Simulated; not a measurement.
**Geometry relaxation, with input and output: Si**

- system: Si (2 atoms in the cell)
- method: DFT, PBE, plane waves, PAW, no spin polarisation

The structure derives from a Materials Project entry. Figures and captions count atoms from 1; the log counts them from 0 in places.

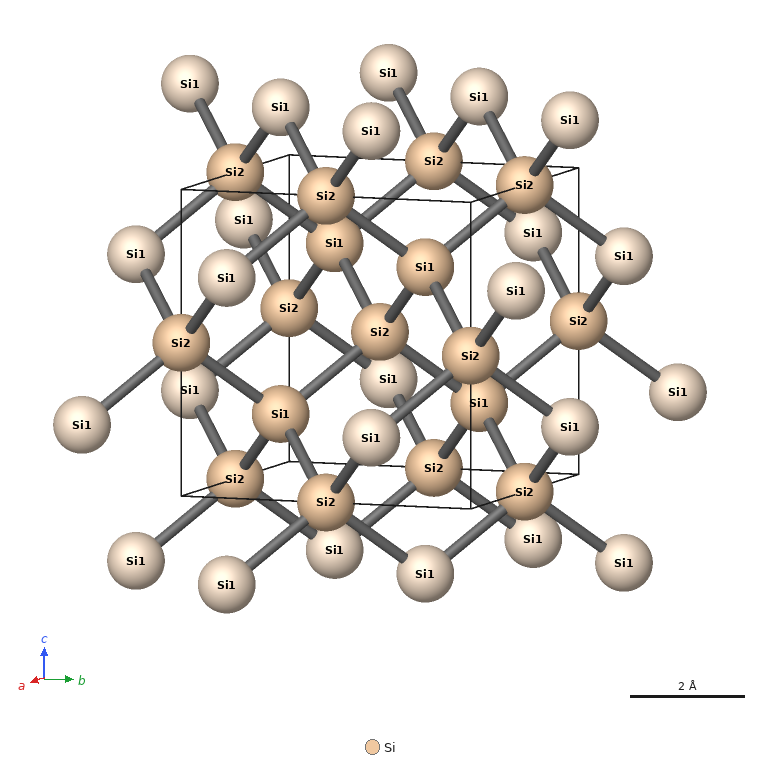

Fig. 1: The input geometry (ball-and-stick view of the cell 4 times as large as that of the calculation, set on its symmetry axes, seen slightly off an axis; neighbours outside the cell are drawn fainter; atoms are numbered from 1 in the order of the input). Near neighbours in the crystal (not all of them lie inside the picture): Si has 4 Si at 2.36 Å.

**The input**
```yaml
crystal:
  lattice:
    - [0.0, 2.72185119, 2.72185119]
    - [2.72185119, 0.0, 2.72185119]
    - [2.72185119, 2.72185119, 0.0]
  atoms:
    - { symbol: Si, position: [0.75, 0.75, 0.75] }
    - { symbol: Si, position: [0.5, 0.5, 0.5] }
basis:
  ecutwfc: 420
  ecutrho_ratio: 6
kpoints:
  mp_grid: { grid: [8, 8, 8] }
hamiltonian:
  xc: pbe
scf:
  occupations: { method: gaussian, width: 0.1 }
output:
  forces: true
  eigenvalues: true
  stress: true
relax:
  adjacent_minimum: "off"
  f_tol: 0.005
  max_steps: 80
  cell: { stress_tol: 0.05 }
```

Launched with:
```bash
dft run input.yaml --threads 4 --pin off --max-ram 8192MiB --backend cpu --events-out ev --progress --plain --runs-dir out
```

**Output**
```
Engine: dft, x86_64-unknown-linux-gnu
Pseudopotentials: kind: paw
Pseudopotential: Si, paw, valence charge 4, recommended cutoff 420 eV (normal), Si.paw
Functional definition: PBE
  parameter kappa = 0.804
  parameter beta = 0.06672455060314922
  exchange = pbe_x(kappa = kappa, mu = beta*pi^2/3)
  correlation = pbe_c(beta = beta)
Crystal: 2 atoms, lattice volume = 40.330 Å³
Basis set: ecut = 420 eV, 749 PW (Γ), exchange–correlation on 64×64×64 points (8 copies of the dense FFT grid, shifted against one another)
Bands: 8, of which v1, the nominal top of the filled ones, is band 4 counted from 1 (3 counted from 0)
Symmetry: 48 space group operations
Space group: Fd-3m (ITA 227), of the structure as read, at distance tolerance 3.4e-5 Å
k-points: 29 of 512
Non-local potential: Si, projectors of the file, l = 0: 2, l = 1: 2, l = 2: 2
PAW form: soft (Blöchl's): semilocal exchange-correlation on the pseudo side does not see the compensation charge
PAW one-centre angular grid: Si, 110 points (default); XC on 64 Gauss nodes
Initial density: superposition of atomic densities (neutral atoms: chi_scale 0, normalization atom), corrected by the library's trained network
Initial wavefunctions: pseudopotential atomic-orbital guess
Functional: x = pbe(κ = 0.804, μ = 0.2195149727645171), c = pbe(β = 0.06672455060314922)
SCF iter   1: F=—  HF=-1271.613659 eV  |F-HF|=—  |Δ(HF+E_count)|=         —  Δρ=1.14e-3  dr2=2.86e-4  ethr=1.77e-3  ⟨swp⟩=5.6  Hψ=1968  notcnv=0
preconditioner: auto → none  [insulator: Δε(μ)=0.625 eV  Ē_g=9.448 eV  σ=0.100 eV  W_gap=1.00  n_scr=8 (ndim 8)  ℏωp=16.5 eV  f_vac=0.000  D(μ)=0.00/eV (n_scr^D=0)  ε∞_Penn≈4.1]
SCF iter   2: F=—  HF=-1271.613992 eV  |F-HF|=—  |Δ(HF+E_count)|=   3.33e-4  Δρ=4.80e-4  dr2=4.75e-5  ethr=3.57e-6  ⟨swp⟩=2.1  Hψ=565  notcnv=0
SCF iter   3: F=—  HF=-1271.614034 eV  |F-HF|=—  |Δ(HF+E_count)|=   4.26e-5  Δρ=8.92e-5  dr2=2.06e-6  ethr=5.94e-7  ⟨swp⟩=2.1  Hψ=350  notcnv=0
SCF iter   4: F=—  HF=-1271.614035 eV  |F-HF|=—  |Δ(HF+E_count)|=   1.21e-6  Δρ=1.93e-5  dr2=1.14e-7  ethr=2.57e-8  ⟨swp⟩=2.0  Hψ=348  notcnv=0
iter 5 did not close the SCF: its close was put off for the readings that it lacked (scf_convergence_deferred on its scf_iter line)
SCF iter   5: F=-1271.614035 eV  HF=-1271.614035 eV  |F-HF|=7.49e-10  |Δ(HF+E_count)|=   2.62e-8  Δρ=2.22e-6  dr2=8.82e-10  ethr=1.42e-9  ⟨swp⟩=2.0  Hψ=348  notcnv=0
SCF iter   6: F=-1271.614035 eV  HF=-1271.614035 eV  |F-HF|=2.05e-12  |Δ(HF+E_count)|=  7.91e-10  Δρ=2.64e-7  dr2=1.81e-11  ethr=1.10e-11  ⟨swp⟩=1.1  Hψ=731  notcnv=0
SCF 1 converged in 6 iterations: F = -1271.614035 eV  dr2 = 1.81e-11
  greatest PAW one-centre occupation: 0.633 electrons in one spin orbital (limit 2), on the Si atom at site 1 (counted from 0), in its partial waves of l = 0
relax step   1: F+E_penalty+E_count = -1271.61403547 eV  Δ(F+E_penalty+E_count) = +0.000e0 eV  max|allowed force component| = 9.252e-18 eV/Å  Δτ_max = 0.0000 Å  P = +1.343 GPa  Ω = 40.330 Å³  (6 SCF iters, dr2 threshold 1.00e-7 eV, accepted)
Crystal: 2 atoms, lattice volume = 40.778 Å³
Basis set: ecut = 420 eV, 821 PW (Γ), exchange–correlation on 64×64×64 points (8 copies of the dense FFT grid, shifted against one another)
Initial density: handed on by an earlier stage of this run
Initial wavefunctions: those handed on with the density
iter 1 solved again at ethr=2.77e-6 eV; its pass at ethr=3.10e-3 eV (dr2=2.21e-4 eV) is discarded
SCF iter   1: F=—  HF=-1271.616352 eV  |F-HF|=—  |Δ(HF+E_count)|=         —  Δρ=6.31e-4  dr2=2.29e-4  ethr=2.77e-6  ⟨swp⟩=2.3  Hψ=2026  notcnv=0
preconditioner: auto → none  [insulator: Δε(μ)=0.638 eV  Ē_g=9.393 eV  σ=0.100 eV  W_gap=1.00  n_scr=8 (ndim 8)  ℏωp=16.4 eV  f_vac=0.000  D(μ)=0.00/eV (n_scr^D=0)  ε∞_Penn≈4.1]
SCF iter   2: F=—  HF=-1271.616293 eV  |F-HF|=—  |Δ(HF+E_count)|=   5.84e-5  Δρ=2.52e-4  dr2=3.24e-5  ethr=2.77e-6  ⟨swp⟩=1.3  Hψ=252  notcnv=0
SCF iter   3: F=—  HF=-1271.616283 eV  |F-HF|=—  |Δ(HF+E_count)|=   1.04e-5  Δρ=2.76e-5  dr2=2.29e-7  ethr=4.05e-7  ⟨swp⟩=2.0  Hψ=346  notcnv=0
SCF iter   4: F=-1271.616283 eV  HF=-1271.616283 eV  |F-HF|=5.76e-9  |Δ(HF+E_count)|=   2.36e-7  Δρ=2.93e-6  dr2=2.60e-9  ethr=2.50e-9  ⟨swp⟩=5.2  Hψ=1261  notcnv=0
SCF 2 converged in 4 iterations: F = -1271.616283 eV  dr2 = 2.60e-9
relax step   2: F+E_penalty+E_count = -1271.61628333 eV  Δ(F+E_penalty+E_count) = -2.248e-3 eV  max|allowed force component| = 3.701e-17 eV/Å  Δτ_max = 0.0000 Å  P = +0.318 GPa  Ω = 40.778 Å³  energy of the carried Pulay correction = -6.221e-5 eV  (4 SCF iters, dr2 threshold 2.00e-7 eV, accepted)
Crystal: 2 atoms, lattice volume = 40.919 Å³
iter 1 solved again at ethr=2.68e-7 eV; its pass at ethr=3.10e-3 eV (dr2=2.14e-5 eV) is discarded
SCF iter   1: F=—  HF=-1271.616415 eV  |F-HF|=—  |Δ(HF+E_count)|=         —  Δρ=1.96e-4  dr2=2.22e-5  ethr=2.68e-7  ⟨swp⟩=2.3  Hψ=2029  notcnv=0
preconditioner: auto → none  [insulator: Δε(μ)=0.647 eV  Ē_g=9.377 eV  σ=0.100 eV  W_gap=1.00  n_scr=8 (ndim 8)  ℏωp=16.4 eV  f_vac=0.000  D(μ)=0.00/eV (n_scr^D=0)  ε∞_Penn≈4.1]
SCF iter   2: F=—  HF=-1271.616407 eV  |F-HF|=—  |Δ(HF+E_count)|=   8.04e-6  Δρ=7.86e-5  dr2=3.18e-6  ethr=2.68e-7  ⟨swp⟩=1.3  Hψ=258  notcnv=0
SCF iter   3: F=-1271.616407 eV  HF=-1271.616407 eV  |F-HF|=2.17e-8  |Δ(HF+E_count)|=   4.91e-7  Δρ=8.79e-6  dr2=2.32e-8  ethr=2.50e-9  ⟨swp⟩=3.3  Hψ=1021  notcnv=0
SCF 3 converged in 3 iterations: F = -1271.616407 eV  dr2 = 2.32e-8
relax step   3: F+E_penalty+E_count = -1271.61640688 eV  Δ(F+E_penalty+E_count) = -1.235e-4 eV  max|allowed force component| = 6.245e-17 eV/Å  Δτ_max = 0.0000 Å  P = +0.007 GPa  Ω = 40.919 Å³  energy of the carried Pulay correction = -8.164e-5 eV  (3 SCF iters, dr2 threshold 2.00e-7 eV, accepted)
Initial wavefunctions: pseudopotential atomic-orbital guess (no wavefunctions were taken with the density)
iter 1 solved again at ethr=7.24e-8 eV; its pass at ethr=3.10e-3 eV (dr2=5.79e-6 eV) is discarded
SCF iter   1: F=—  HF=-1271.616498 eV  |F-HF|=—  |Δ(HF+E_count)|=         —  Δρ=1.26e-5  dr2=2.65e-8  ethr=7.24e-8  ⟨swp⟩=3.1  Hψ=2697  notcnv=0
preconditioner: auto → none  [insulator: Δε(μ)=0.649 eV  Ē_g=9.378 eV  σ=0.100 eV  W_gap=1.00  n_scr=8 (ndim 8)  ℏωp=16.4 eV  f_vac=0.000  D(μ)=0.00/eV (n_scr^D=0)  ε∞_Penn≈4.1]
SCF iter   2: F=—  HF=-1271.616496 eV  |F-HF|=—  |Δ(HF+E_count)|=   2.43e-6  Δρ=6.56e-6  dr2=7.48e-9  ethr=3.32e-10  ⟨swp⟩=2.6  Hψ=351  notcnv=0
SCF iter   3: F=-1271.616496 eV  HF=-1271.616496 eV  |F-HF|=2.59e-11  |Δ(HF+E_count)|=   2.61e-8  Δρ=1.95e-7  dr2=1.47e-11  ethr=1.00e-12  ⟨swp⟩=5.6  Hψ=1319  notcnv=0
SCF 4 converged in 3 iterations: F = -1271.616496 eV  dr2 = 1.47e-11
relax step   4: F+E_penalty+E_count = -1271.61649585 eV  Δ(F+E_penalty+E_count) = -8.897e-5 eV  max|allowed force component| = 2.776e-17 eV/Å  Δτ_max = 0.0000 Å  P = +0.012 GPa  Ω = 40.919 Å³  stress off target by 1.15e-2 GPa  SCF on the basis re-selected at this cell (its energy is not comparable with the rows above)  (3 SCF iters)
```

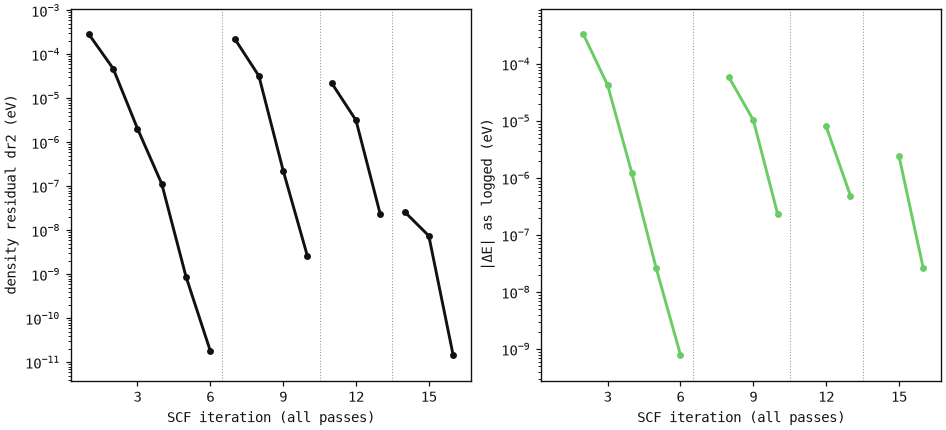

Fig. 2: Convergence of the self-consistent field: density residual dr2 and size of the energy change against the SCF iteration. The dotted lines part the SCF passes of the relaxation: geometry steps, rejected trials and re-solves on a re-selected basis. The passes take 6, 4, 3 and 3 iterations.

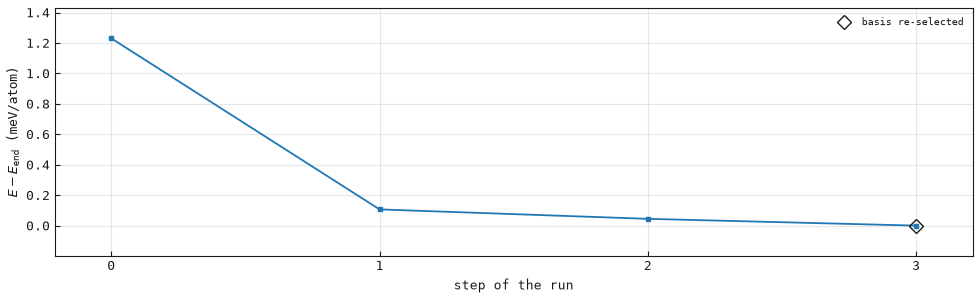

Fig. 3: Progress of the relaxation, step by step (the first geometry is step 0 here and step 1 in the log). The atoms keep their places relative to the cell (all moves are under 0.005 Å). The energy falls by 1.2 meV per atom in 2 geometry steps. All forces vanish by symmetry, so only the cell relaxes. Pressure: 1.34 GPa at the start and 0.01 GPa at the end. A last SCF at the same geometry on a re-selected plane-wave basis shifts the energy by next to nothing (0.0 meV per atom).

```
basis re-selected at this cell: Δ(F+E_penalty+E_count) = -8.897e-5 eV, ΔP = +0.004 GPa vs the last step (what re-selecting the basis moved, of the pressure what is left beyond the Pulay correction that the steps carried, after the strain that the cell walked since its last selection, with what the two solves' SCF thresholds leave and, on support functions, any second-order correction that the steps lacked; it is no measure of the basis error at this ecutwfc). This SCF's stress stands 1.15e-2 GPa from its target on what of the cell is left free (relax.cell.stress_tol is 5.00e-2 GPa) and its largest allowed force component is 2.78e-17 eV/Å (relax.f_tol is 5.00e-3 eV/Å): within both
SCF converged after 3 iterations
Free energy (F): -1271.616496 eV
Harris-Foulkes:  -1271.616496 eV  (|F-HF|=2.59e-11)
Internal energy: -1271.616496 eV  (E = F + TS)
E sigma→0 (E₀):  -1271.616496 eV
Entropy (-TS):   -0.000000 eV (-0.000 meV/atom)
Fermi energy:    6.324334 eV
--- Per-component energies (eV) ---
  E_band       = 8.031181
  E_kinetic    = 80.156523
  E_local      = -56.161345  (includes V_loc(G=0)·N_el)
  E_nonlocal   = 51.743670
  E_hartree    = 15.187321
  E_xc         = -110.122671
  E_vxc        = -93.154803  (∫ρ·V_xc dr)
  E_paw        = -1025.533991  (= ΣΔE_a)
  E_vpaw       = -4.927528  (= ΣTr[D̂ρ^β])
  E_aug_tail   = 0.000003  (compensation charges beyond the density's cutoff)
  E_ewald      = -226.886006
  E_smearing   = -0.000000  (= −TS)
  E_closure    = 0.000000  (closes the sum)
  Σ components = -1271.616496   (vs F -1271.616496, Δ=0.00e0)
--- Forces (eV/Å), atoms counted from 1 ---
  atom   1  Si    -0.00000000     0.00000000     0.00000000
  atom   2  Si     0.00000000     0.00000000     0.00000000
  max |Σ_I F_I| component: 3.24e-17 eV/Å
--- Stress (GPa, compression-positive) ---
        0.011547      -0.000000      -0.000000
       -0.000000       0.011547       0.000000
       -0.000000      -0.000000       0.011547
  P = ⅓ Tr σ = 0.0115 GPa (0.115 kbar)
--- Band table (eV; the first three rows and the last of 29) ---
  k-point 0: bands = ["-5.8086", "6.0052", "6.0052", "6.0052", "8.5564", "8.5564", "8.5564", "9.1217"]
  k-point 1: bands = ["-5.6083", "4.4126", "5.7223", "5.7223", "8.4404", "8.9720", "8.9720", "10.5251"]
  k-point 2: bands = ["-5.0242", "2.1175", "5.2593", "5.2593", "7.9566", "9.4903", "9.4903", "12.7442"]
  k-point 28: bands = ["-1.5884", "-1.5884", "2.2449", "2.2449", "10.2743", "10.2743", "10.9285", "10.9285"]
--- Relaxed structure (3 steps of the walk, 3 accepted, 1 SCFs on fresh bases) ---
  F+E_penalty+E_count = -1271.61649585 eV   max|allowed force component| = 2.776e-17 eV/Å   (the final SCF, on the basis selected at the relaxed cell)
  cell:  # Å, volume = 40.9189 Å³
    - [-1.12098184723703e-33, 2.735046855565318, 2.735046855565318]
    - [2.735046855565318, -2.101840963569431e-34, 2.735046855565318]
    - [2.735046855565318, 2.735046855565318, -6.84690616920345e-34]
  atoms:
    - { symbol: Si, position: [0.7499999999999999, 0.7499999999999999, 0.7499999999999999] }
    - { symbol: Si, position: [0.5, 0.5, 0.5] }
```

**Trajectory as extended XYZ (Å, eV, eV/Å), 4 frames, from step=1 to step=4**
```
2
Lattice="0.0000 2.7219 2.7219 2.7219 0.0000 2.7219 2.7219 2.7219 0.0000" Properties=species:S:1:pos:R:3:forces:R:3 step=1 energy=-1271.61404 pressure_GPa=1.34
Si    4.0828    4.0828    4.0828    0.0000   0.0000   0.0000
Si    2.7219    2.7219    2.7219    0.0000   0.0000   0.0000
2
Lattice="0.0000 2.7319 2.7319 2.7319 0.0000 2.7319 2.7319 2.7319 0.0000" Properties=species:S:1:pos:R:3:forces:R:3 step=2 energy=-1271.61628 pressure_GPa=0.32
Si    4.0979    4.0979    4.0979    0.0000   0.0000   0.0000
Si    2.7319    2.7319    2.7319    0.0000   0.0000   0.0000
2
Lattice="0.0000 2.7350 2.7350 2.7350 0.0000 2.7350 2.7350 2.7350 0.0000" Properties=species:S:1:pos:R:3:forces:R:3 step=3 energy=-1271.61641 pressure_GPa=0.01
Si    4.1026    4.1026    4.1026    0.0000   0.0000   0.0000
Si    2.7350    2.7350    2.7350    0.0000   0.0000   0.0000
2
Lattice="0.0000 2.7350 2.7350 2.7350 0.0000 2.7350 2.7350 2.7350 0.0000" Properties=species:S:1:pos:R:3:forces:R:3 step=4 energy=-1271.61650 pressure_GPa=0.01
Si    4.1026    4.1026    4.1026    0.0000   0.0000   0.0000
Si    2.7350    2.7350    2.7350    0.0000   0.0000   0.0000
```

**Summary**

```csv
quantity,value
outcome,converged
space group (tolerance 0.01 Å),Fd-3m (227)
electrons treated,8
free energy,−1271.6165 eV
Fermi energy,6.324 eV
gap on the k-point mesh,0.65 eV
pressure,0.01 GPa
final volume,40.92 Å³
largest force (length of the vector) at the end,under 0.001 eV/Å
final cell,"a = 3.868 Å, b = 3.868 Å, c = 3.868 Å, α = 60.00°, β = 60.00°, γ = 60.00°"
hardware,"4 threads of AMD EPYC (Zen 3), 189 GiB of memory available, shared host"
wall time,3.2 s (CPU time 6.4 s)
peak memory,0.33 GiB
```

**Remarks**

Settings chosen away from the usual ones: scf.occupations.width set to 0.1 (from 0.02); basis.ecutrho_ratio set to 6.
